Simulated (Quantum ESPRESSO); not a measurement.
# Zone-centre vibrations of Ca₂Ge

Ca₂Ge, cubic, space group Fm3̄m (No. 225); a = 7.010 Å. The modes were computed with LDA in Quantum ESPRESSO, at the computed lattice constants. Each line is drawn with a width of 6 cm⁻¹, chosen for the plot; the lines are those of transverse modes, and the longitudinal ones of polar modes lie higher.

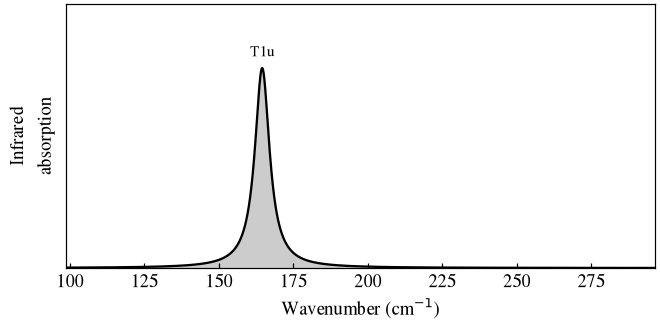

Of the 9 modes at the zone centre three are acoustic. The other 6 lie at two frequencies. Only the T1u mode at 164.6 cm⁻¹ shows in the infrared spectrum.

The run says nothing on whether this crystal structure is the stable one.

Measured cost of this study's runs, whether or not they are used above (LDA, Ca2Ge, 3 atoms, k-mesh 8×8×8, cutoff 78 Ry), on shared hosts:

| program | run | hardware | wall time |
| --- | --- | --- | --- |
| Quantum ESPRESSO's pw.x | SCF | 4 MPI ranks of Arm Neoverse V2 | 30 s |
| Quantum ESPRESSO's ph.x | phonons by linear response | 4 MPI ranks of Arm Neoverse V2 | 12 min |
| Quantum ESPRESSO's dynmat.x | zone-centre modes, IR and Raman | 1 thread of Arm Neoverse V2 | 0.47 s |

Each time is that of one step. Some steps read the files of earlier runs, which need not all be listed here.

[This study's Quantum ESPRESSO runs used version 7.5.]
